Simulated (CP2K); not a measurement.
# Energy of Be along an even scaling of the cell

System: Be (2 atoms in the cell).
Method: Kohn-Sham DFT of a periodic cell, PBEsol, GTH-PBE with UZH-TZVP basis, no spin polarisation (CP2K 2026.2).

The 6 runs differ only in the geometry, by an even scaling of the cell at fixed fractional positions. The structure derives from an entry of the Crystallography Open Database.

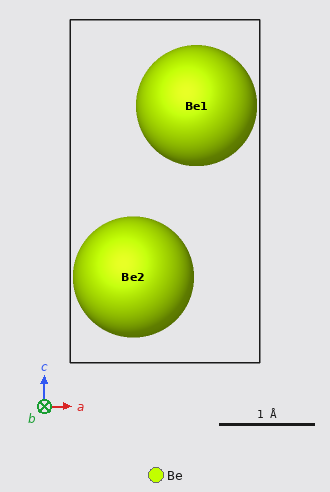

Figure 1. The structure of run 4 (spheres-only view of the cell of the calculation, along the b axis; atoms are numbered from 1 in the order of the input). An atom can appear more than once, as a periodic image.

### Input of run 4
```
&GLOBAL
  PROJECT be_eos
  RUN_TYPE ENERGY_FORCE
  PRINT_LEVEL LOW
&END GLOBAL
&FORCE_EVAL
  METHOD QS
  STRESS_TENSOR ANALYTICAL
  &DFT
    BASIS_SET_FILE_NAME BASIS_MOLOPT_UZH
    POTENTIAL_FILE_NAME POTENTIAL_UZH
    WFN_RESTART_FILE_NAME previous-RESTART.kp
    &MGRID
      CUTOFF 850
      REL_CUTOFF 60
      NGRIDS 4
    &END MGRID
    &QS
      METHOD GPW
      EPS_DEFAULT 1.0E-10
    &END QS
    &KPOINTS
      SCHEME MONKHORST-PACK 13 13 8
      GAMMA_CENTERED T
      SYMMETRY T
      SYMMETRY_BACKEND SPGLIB
    &END KPOINTS
    &SCF
      SCF_GUESS RESTART
      EPS_SCF 1.0E-6
      MAX_SCF 100
      ADDED_MOS 10
      CHOLESKY OFF
      EPS_EIGVAL 1.0E-7
      &DIAGONALIZATION ON
        ALGORITHM STANDARD
      &END DIAGONALIZATION
      &MIXING ON
        METHOD BROYDEN_MIXING
        ALPHA 0.4
        BETA 1.5
        NBUFFER 8
      &END MIXING
      &SMEAR ON
        METHOD FERMI_DIRAC
        ELECTRONIC_TEMPERATURE 580.23
      &END SMEAR
    &END SCF
    &XC
      &XC_FUNCTIONAL
        &GGA_X_PBE_SOL
        &END GGA_X_PBE_SOL
        &GGA_C_PBE_SOL
        &END GGA_C_PBE_SOL
      &END XC_FUNCTIONAL
    &END XC
    &PRINT
      &KPOINTS ON
      &END KPOINTS
      &MULLIKEN ON
      &END MULLIKEN
      &MO ON
        ENERGIES T
        OCCUPATION_NUMBERS T
        &EACH
          QS_SCF 0
        &END EACH
        ADD_LAST NUMERIC
      &END MO
    &END PRINT
  &END DFT
  &SUBSYS
    &CELL
      A 2.3004348782 0.0000000000 0.0000000000
      B -1.1502174391 1.9922350443 0.0000000000
      C 0.0000000000 0.0000000000 3.6079371156
      PERIODIC XYZ
    &END CELL
    &COORD
      SCALED
      Be  0.6666666667 0.3333333333 0.7500000000
      Be  0.3333333333 0.6666666667 0.2500000000
    &END COORD
    &KIND Be
      BASIS_SET TZVP-MOLOPT-PBE-GTH-q4
      POTENTIAL GTH-PBE-q4
    &END KIND
    &PRINT
      &ATOMIC_COORDINATES ON
      &END ATOMIC_COORDINATES
      &CELL ON
      &END CELL
    &END PRINT
  &END SUBSYS
  &PRINT
    &FORCES ON
    &END FORCES
    &STRESS_TENSOR ON
    &END STRESS_TENSOR
  &END PRINT
&END FORCE_EVAL
```

Command:
```bash
OMP_NUM_THREADS=1 cp2k.psmp -i be_eos.inp -o be_eos.out
```

Lattice vectors (Å) and fractional positions of run 4:
```
   2.300435    0.000000    0.000000
  -1.150217    1.992235    0.000000
   0.000000    0.000000    3.607937
Be  0.666667  0.333333  0.750000
Be  0.333333  0.666667  0.250000
```

Run 3 differs from it as follows:
```diff
-      A 2.3004348782 0.0000000000 0.0000000000
-      B -1.1502174391 1.9922350443 0.0000000000
-      C 0.0000000000 0.0000000000 3.6079371156
+      A 2.2699619540 0.0000000000 0.0000000000
+      B -1.1349809770 1.9658447178 0.0000000000
+      C 0.0000000000 0.0000000000 3.5601442416
```

### Results, with one run withheld

```tsv
run	volume per atom (Å³)	free energy per atom, from the lowest run given (meV)	pressure (GPa)
1	7.619	2.88	4.30
2	7.781	0.00	1.45
3	7.943	?	?
4	8.268	6.98	−5.72
5	8.430	13.80	−7.71
6	8.592	22.56	−9.55
```

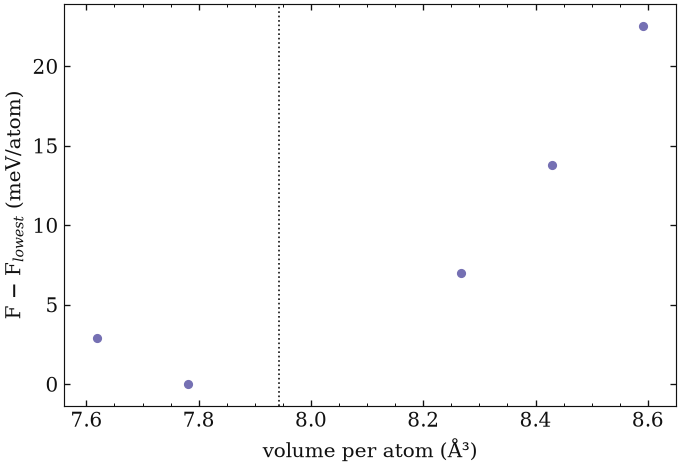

Figure 2. Free energy per atom of the runs given; the dotted line marks run 3.

Estimate the energy of run 3 from the others.

A cubic polynomial in V^(−2/3) (the Birch–Murnaghan form), fitted to the 5 runs given, misses them by under 0.01 meV per atom. With x = V^(−2/3) − 0.24746 Å⁻², it reads F = 2.6742 − 1165.3 x + 1.1138e+05 x² − 1.6479e+05 x³ (meV per atom). At run 3 it gives −0.13 meV per atom, and the run itself gives −0.13. The slope of the fit gives a pressure −dF/dV of −1.15 GPa there, and the run prints −1.15 GPa. The fit has its minimum at 7.870 Å³ per atom, where V d²F/dV² gives 126 GPa. Cell shape and fractional positions are held, so this is the stiffness under even scaling; the relaxed bulk modulus wasn't computed.

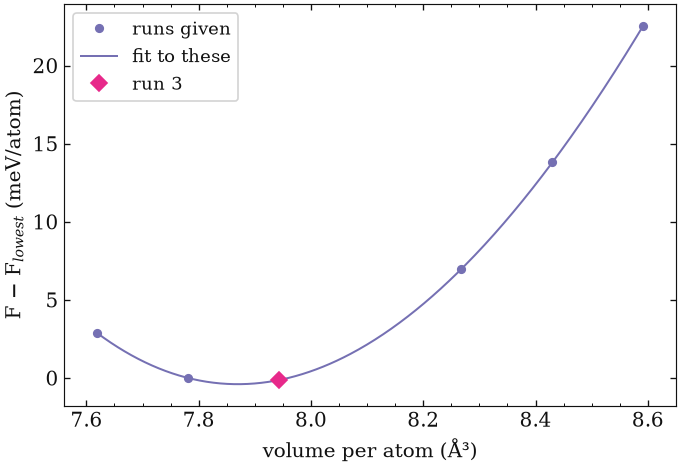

Figure 3. The fit and the withheld run.

### Some lines of the output (run 3)
```
[...]
  Total energy:                                               -29.16136839381646
  Total energy (extrapolated to T->0):                        -29.16134594616278
 MO| E(Fermi):            0.279107 a.u.          7.594875 eV
 MO| Band gap:            0.191808 a.u.          5.219369 eV
 MO| Band gap:            0.217208 a.u.          5.910533 eV
 MO| Band gap:            0.253883 a.u.          6.908517 eV
 MO| Band gap:            0.273473 a.u.          7.441585 eV
 MO| Band gap:            0.196680 a.u.          5.351944 eV
 MO| Band gap:            0.167159 a.u.          4.548639 eV
 MO| Band gap:            0.169533 a.u.          4.613228 eV
 MO| Band gap:            0.206138 a.u.          5.609296 eV
 MO| Band gap:            0.242926 a.u.          6.610352 eV
 MO| Band gap:            0.205008 a.u.          5.578549 eV
 MO| Band gap:            0.169440 a.u.          4.610687 eV
```

Cost: 6 timed runs behind this (PBEsol single point; inputs of 2 atoms) needed 23 to 25 s of wall time each (median 23 s), on one thread of Intel Xeon 6975P-C (Granite Rapids). The hosts were shared with other jobs.
